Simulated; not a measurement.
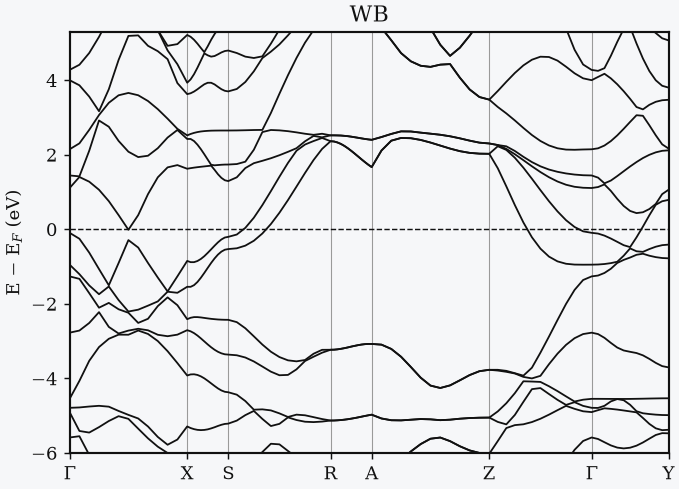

Band structure. Energies are counted from the Fermi level. The path runs straight from each named point to the next.

Input of the run:

```yaml
crystal:
  lattice:
    - [1.565330251, -4.19933027, 0.0]
    - [1.565330251, 4.19933027, 0.0]
    - [0.0, 0.0, 3.15702903]
  atoms:
    - { symbol: W, position: [0.14461477, 0.85538523, 0.25] }
    - { symbol: W, position: [0.85538523, 0.14461477, 0.75] }
    - { symbol: B, position: [0.43897816, 0.56102184, 0.25] }
    - { symbol: B, position: [0.56102184, 0.43897816, 0.75] }
kpoints:
  mp_grid: { grid: [9, 9, 9] }
  band_path:
    path:
      - [0.0, 0.0, 0.0]
      - [0.2847369673, 0.2847369673, 0.0]
      - [0.0, 0.5, 0.0]
      - [0.0, 0.5, 0.5]
      - [0.2847369673, 0.2847369673, 0.5]
      - [0.0, 0.0, 0.5]
      - [0.0, 0.0, 0.0]
      - [-0.5, 0.5, 0.0]
    npoints: 12
scf:
  occupations: { method: fermi_dirac, width: 0.05 }
hamiltonian:
  xc: pbesol
  pseudopotentials: { kind: all_electron, lapw: { basis_error: 0.002 } }
output:
  forces: true
  stress: true
  eigenvalues: true
```

System: WB, space group Cmcm, 4 atoms in the primitive cell, strain z fixed volume of 0.02.

PBEsol, all-electron LAPW, no spin polarisation, no spin-orbit coupling, 9×9×9 k mesh, Fermi-Dirac smearing of 0.05 eV.

Question: Metal, semiconductor or insulator?

Answer: A metal: bands cross the Fermi level along this path.

Question: Which levels at Z lie nearest to the Fermi level?

Answer: At Z the nearest levels lie 3.77 eV below and 2.02 eV above the Fermi level.

Spin-orbit coupling is left out, which matters for W. The cell is at −4 GPa in this functional. The cell comes from a database of computed structures, and whether it is the stable form of this composition wasn't checked. Bands are joined in order of energy, so crossings between the computed points show as kinks or gaps. In reduced coordinates of the cell that was run, X is (0.285, 0.285, 0), S is (0, 0.5, 0), R is (0, 0.5, 0.5), A is (0.285, 0.285, 0.5), Z is (0, 0, 0.5) and Y is (−0.5, 0.5, 0).

Cost: the PBEsol band structure behind this (4 atoms in its input) took 45 s (wall time) on 2 threads of Arm Neoverse V2, with a peak memory of 0.76 GiB. The command was `dft run input.yaml --threads 2 --pin off --max-ram 8192MiB --backend cpu --events-out ev --progress --plain --runs-dir out`. The host was shared, so the time is rough. The program was a development build.
